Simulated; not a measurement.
# Phonons of Si, coloured by their Grüneisen parameters

Si (space group Fd3̄m, No. 227), with a = 5.419 Å. Phonons computed with PBE+D3(BJ) in Quantum ESPRESSO and phonopy from the forces in 3 × 3 × 3 supercells with displaced atoms (a plane-wave cutoff of 544 eV and 9 × 9 × 9 k-points for the unit cell).

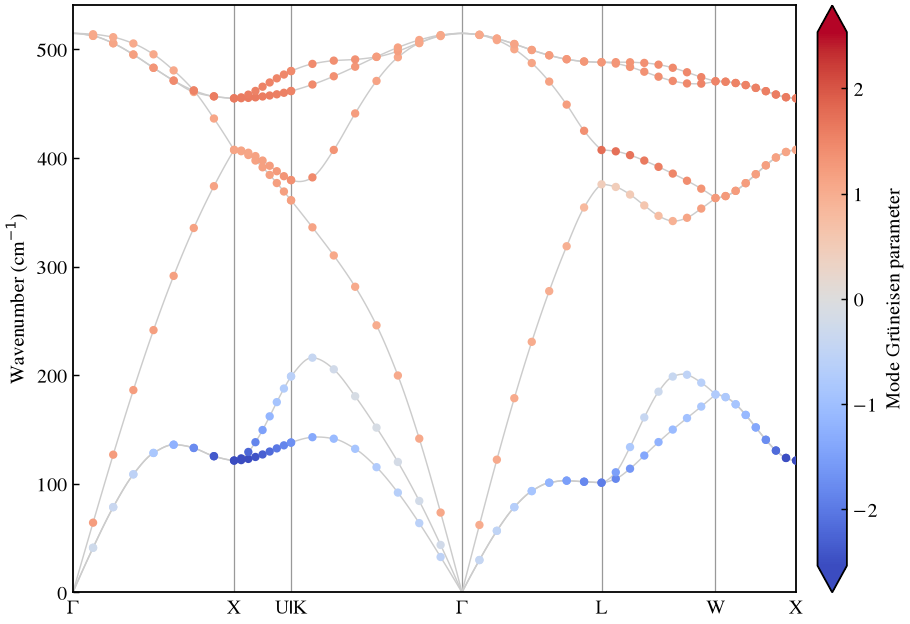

The Grüneisen parameter of a mode, −d ln ω / d ln V, tells how its frequency responds to a change of volume; here it comes from phonons at 98.5 and 101.5 % of the volume. Apart from Γ itself it runs on this path from −2.65 (at X, 121 cm⁻¹) to 1.75 (at L, 407 cm⁻¹). 33 % of the points are negative: these modes stiffen as the crystal expands, and where they dominate, at low temperature, they can make it contract on heating.

The crystal structure behind this run, an ordinary form of Si, was measured under non-ambient conditions.

Measured cost of this study's runs, whether or not they are used above (Quantum ESPRESSO's pw.x, PBE+D3(BJ), Si, cutoff 40 Ry), all on 8 MPI ranks of Intel Xeon Platinum 8488C (Sapphire Rapids), shared host:

| run | atoms | k-mesh | supercell | runs | wall time |
| --- | --- | --- | --- | --- | --- |
| SCF | 2 | 6×6×6 | – | 1 | 2 s |
| cell relaxation | 2 | 10×10×10 | – | 1 | 5.1 s |
| SCF | 2 | 12×12×12 | – | 6 | 2.6 to 2.9 s each |
| SCF | 54 in the unit cell | 3×3×3 | 3×3×3 | 4 | 7.7 to 8.2 min each |
| SCF | 54 in the unit cell | 2×2×2 | 3×3×3 | 2 | 4.5 to 4.6 min each |

[This study's Quantum ESPRESSO runs used version 7.5.]
